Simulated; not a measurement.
# H₂O (triplet): correlated methods under varied settings at distance H1–H2 along a hydrogen transfer = 0.877 Å

What do other methods and options give for H₂O (triplet) at this geometry, and how long do they take?

Computed with an electronic-structure code, Gaussian basis. Level: the settings change from run to run.

7 further runs of the same task are left out: 1 for a mislabelled method, 6 that didn't finish.

## 1. The system

The geometry derives from fragments relaxed apart (PBE0/def2-TZVP) and kept rigid, so it is no stationary point. A hydrogen atom is moved between rigid fragments.

3 atoms, charge 0, spin multiplicity 3.

Atoms are counted from 1 here; the program's logs count them from 0.

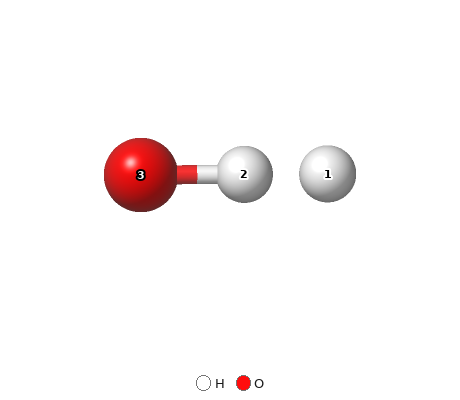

The geometry (hydrogen white, oxygen red); atoms are numbered from 1 in the order of the file.

## 2. CISDTQ/6-31G

File in.yaml:

```yaml
crystal:
  periodic: [false, false, false]
  atoms:
    - {symbol: H, position_ang: [0.000000, 0.000000, -0.947667]}
    - {symbol: H, position_ang: [0.000000, 0.000000, -0.070667]}
    - {symbol: O, position_ang: [0.000000, 0.000000, 1.018333]}
basis:
  gaussian: {orbitals: 6-31G}
magnetization: {spin_polarized: false, initial_magnetization: 2}
correlation: {active_space: {ras: {orbitals: [3, 2, 7], electrons: 8, max_holes: 4, max_particles: 4}, fixed_orbitals: true}}
accuracy: high
```

The run is started by

```sh
$ dft run in.yaml --threads 1 --pin off --events-out ev --progress --plain --max-ram 2393MiB
```

The program printed:

```text
Functional definition: HF
  name "HF"
  cite "Fock, Z. Phys. 61, 126 (1930) doi:10.1007/BF01340294"
  parent pbe
  exchange = exact_x
  correlation = 0
223 factors; integrals over basis functions are off by at most 3.9e-9 eV
mean field evaluation 1: about -2062.7677 eV, gradient 1.0e1 eV
mean field evaluation 2: about -2062.7702 eV, gradient 1.0e1 eV
mean field evaluation 4: about -2063.2148 eV, gradient 1.7e0 eV
mean field evaluation 8: about -2063.2245 eV, gradient 8.2e-3 eV
mean field evaluation 16: about -2063.1243 eV, gradient 4.9e0 eV
mean field evaluation 32: about -2061.7414 eV, gradient 1.9e-5 eV
mean field -2063.22454027 eV, -75.8221033513 hartree, gradient 1.6e-8 eV, S^2 2.000000; 6 other end points of the search recorded, 0 dependent functions left out
reference -2063.22454027 eV, -75.8221033513 hartree; 6, 4 occupied and 7, 9 virtual orbitals, 223 factors
state -2066.40359905 eV, -75.9389316064 hartree
Total energy: -2066.40359905 eV, -75.9389316064 hartree
```

Wall time 1.4 s (1 thread of Arm Neoverse N1, shared host).

From the report: 24,486 determinants.

## 3. NEVPT2(2,3)/def2-mTZVP

File in.yaml:

```yaml
crystal:
  periodic: [false, false, false]
  atoms:
    - {symbol: H, position_ang: [0.000000, 0.000000, -0.947667]}
    - {symbol: H, position_ang: [0.000000, 0.000000, -0.070667]}
    - {symbol: O, position_ang: [0.000000, 0.000000, 1.018333]}
basis:
  gaussian: {orbitals: def2-mTZVP}
magnetization: {spin_polarized: false, initial_magnetization: 2}
correlation: {method: sc_nevpt2, electrons: outside_noble_gas, active_space: {window: {electrons: 2, orbitals: 3}}}
```

Launched as before.

The program printed:

```text
Functional definition: HF
  name "HF"
  cite "Fock, Z. Phys. 61, 126 (1930) doi:10.1007/BF01340294"
  parent pbe
  exchange = exact_x
  correlation = 0
284 factors; integrals over basis functions are off by at most 1.2e-3 eV
mean field evaluation 1: about -2063.9332 eV, gradient 1.0e1 eV
mean field evaluation 2: about -2063.9340 eV, gradient 1.0e1 eV
mean field evaluation 4: about -2064.4345 eV, gradient 2.2e0 eV
mean field evaluation 8: about -2064.4464 eV, gradient 1.7e-1 eV
mean field evaluation 16: about -2062.8601 eV, gradient 2.2e0 eV
mean field evaluation 32: about -2062.9746 eV, gradient 9.8e-1 eV
mean field -2064.44780958 eV, -75.8670576690 hartree, gradient 2.1e-6 eV, S^2 2.000000; 6 other end points of the search recorded, 0 dependent functions left out
reference -2064.44780958 eV, -75.8670576690 hartree; 6, 4 occupied and 24, 26 virtual orbitals, 284 factors
state -2064.44780958 eV, -75.8670576690 hartree
state -2064.44780958 eV, -75.8670576690 hartree; corrected -2069.42741572 eV, -76.0500548193 hartree
WARN: 1 active orbitals are nearly empty or full. The corrections depend on them more than the energy does, and are more stable in an active space without them
Total energy: -2069.42741572 eV, -76.0500548193 hartree
```

Run time: 0.6 s. Hardware: 1 thread of Arm Neoverse N1, shared host.

From the report: 4 determinants; active occupations 1.00, 1.00, 0.00. The report marks this result as in doubt.

## 4. BCCD on ROHF/aug-cc-pVDZ

File in.yaml:

```yaml
crystal:
  periodic: [false, false, false]
  atoms:
    - {symbol: H, position_ang: [0.000000, 0.000000, -0.947667]}
    - {symbol: H, position_ang: [0.000000, 0.000000, -0.070667]}
    - {symbol: O, position_ang: [0.000000, 0.000000, 1.018333]}
basis:
  gaussian: {orbitals: aug-cc-pVDZ}
magnetization: {spin_polarized: false, initial_magnetization: 2}
correlation: {method: bccd, electrons: valence, diis_vectors: 2}
```

The command is unchanged.

The program printed:

```text
Functional definition: HF
  name "HF"
  cite "Fock, Z. Phys. 61, 126 (1930) doi:10.1007/BF01340294"
  parent pbe
  exchange = exact_x
  correlation = 0
385 factors; integrals over basis functions are off by at most 1.1e-3 eV
mean field evaluation 1: about -2063.5636 eV, gradient 9.9e0 eV
mean field evaluation 2: about -2063.5638 eV, gradient 9.9e0 eV
mean field evaluation 4: about -2064.0617 eV, gradient 2.1e0 eV
mean field evaluation 8: about -2064.0767 eV, gradient 9.2e-3 eV
mean field evaluation 16: about -2064.0614 eV, gradient 2.1e0 eV
mean field evaluation 32: about -2064.0767 eV, gradient 7.1e-7 eV
mean field evaluation 64: about -2062.4452 eV, gradient 1.2e-4 eV
mean field evaluation 96: about -2062.4452 eV, gradient 1.6e-3 eV
mean field evaluation 128: about -2056.2179 eV, gradient 5.1e-1 eV
mean field -2064.07666359 eV, -75.8534183056 hartree, gradient 2.3e-6 eV, S^2 2.000000; 6 other end points of the search recorded, 0 dependent functions left out
mean field evaluation 160: about -2064.5271 eV, gradient 1.5e-3 eV
determinant -2064.07666359 eV, -75.8534183056 hartree, with singles and doubles -2069.67398531 eV, -76.0591160849 hartree
determinant -2062.44515713 eV, -75.7934615489 hartree, with singles and doubles -2067.23986044 eV, -75.9696636458 hartree
1 core orbitals not correlated: weight in the atoms' cores, before any rotation towards them, 1.000 or more for the frozen orbitals, at most 0.000 for the correlated occupied ones
reference -2064.07666359 eV, -75.8534183056 hartree; 5, 3 occupied and 35, 37 virtual orbitals, 385 factors
second order -4.89120428 eV of doubles, -0.24023124 eV of singles
cycle   1  -5.58394759 eV  change   -2.2e-1 eV  update   1.8e-2
cycle   2  -5.59276675 eV  change   -8.8e-3 eV  update   5.2e-3
cycle   3  -5.59225197 eV  change    5.1e-4 eV  update   2.4e-3
cycle   4  -5.59231974 eV  change   -6.8e-5 eV  update   7.7e-4
cycle   5  -5.59217888 eV  change    1.4e-4 eV  update   3.5e-4
cycle   6  -5.59221312 eV  change   -3.4e-5 eV  update   1.7e-4
cycle   7  -5.59220051 eV  change    1.3e-5 eV  update   8.5e-5
cycle   8  -5.59222024 eV  change   -2.0e-5 eV  update   4.5e-5
cycle   9  -5.59221782 eV  change    2.4e-6 eV  update   2.2e-5
cycle  10  -5.59222341 eV  change   -5.6e-6 eV  update   1.1e-5
cycle  11  -5.59222223 eV  change    1.2e-6 eV  update   5.8e-6
Total energy: -2069.66888583 eV, -76.0589286822 hartree
```

Wall time 1.9 s (1 thread of Arm Neoverse N1, shared host).

From the report: correlation -5.5922 eV; largest double amplitude 0.03.

## 5. CASSCF(8,7)/6-31G

in.yaml: that of step 4 with these lines changed.

```diff
@@ -7,4 +7,5 @@
 basis:
-  gaussian: {orbitals: aug-cc-pVDZ}
+  gaussian: {orbitals: 6-31G}
 magnetization: {spin_polarized: false, initial_magnetization: 2}
-correlation: {method: bccd, electrons: valence, diis_vectors: 2}
+correlation: {active_space: {window: {electrons: 8, orbitals: 7}}}
+scf: {lower_state_search: light}
```

Same command.

The program printed:

```text
Functional definition: HF
  name "HF"
  cite "Fock, Z. Phys. 61, 126 (1930) doi:10.1007/BF01340294"
  parent pbe
  exchange = exact_x
  correlation = 0
139 factors; integrals over basis functions are off by at most 7.7e-4 eV
mean field evaluation 1: about -2062.7677 eV, gradient 1.0e1 eV
mean field evaluation 2: about -2062.7702 eV, gradient 1.0e1 eV
mean field evaluation 4: about -2063.2147 eV, gradient 1.7e0 eV
mean field evaluation 8: about -2063.2245 eV, gradient 8.2e-3 eV
mean field evaluation 16: about -2063.2245 eV, gradient 3.9e-2 eV
mean field evaluation 32: about -2061.8392 eV, gradient 9.6e-1 eV
mean field -2063.22448984 eV, -75.8221014978 hartree, gradient 1.3e-6 eV, S^2 2.000000; 6 other end points of the search recorded, 0 dependent functions left out
reference -2063.22448984 eV, -75.8221014978 hartree; 6, 4 occupied and 7, 9 virtual orbitals, 139 factors
state -2064.86783170 eV, -75.8824931973 hartree
Total energy: -2064.86783170 eV, -75.8824931973 hartree
```

It took 2.9 s on 1 thread of Arm Neoverse N1, shared host.

From the report: 1,225 determinants; active occupations 2.00, 1.99, 1.97, 1.00, 1.00, 0.03, 0.01.

## 6. The runs in one table

Where basis and cores are those of an earlier FCI/6-31G run (-2066.4056 eV), and the state is the same kind, the miss against it is given. † marks a result that the program doubts.

```csv
level,correlated,functions,energy (eV),from FCI (meV),time
CISDTQ/6-31G,outside noble gas,13,-2066.4036,2.0,1.4 s
"NEVPT2(2,3)/def2-mTZVP †",outside noble gas,30,-2069.4274,,0.6 s
BCCD on ROHF/aug-cc-pVDZ,valence,41,-2069.6689,,1.9 s
"CASSCF(8,7)/6-31G",,13,-2064.8678,1537.7,2.9 s
```

## 7. What came out

| quantity | value |
| --- | --- |
| runs | 4 |
| quickest | NEVPT2(2,3)/def2-mTZVP †, 0.6 s |
| slowest | CASSCF(8,7)/6-31G, 2.9 s |

In words: Total energies in different bases, with other cores or another treatment of relativity can't be set against each other. CASSCF(8,7)/6-31G took 5 times as long as NEVPT2(2,3)/def2-mTZVP †; the jobs differ in more than the method. Hartree-Fock, CASSCF and CASCI lack dynamic correlation by design.
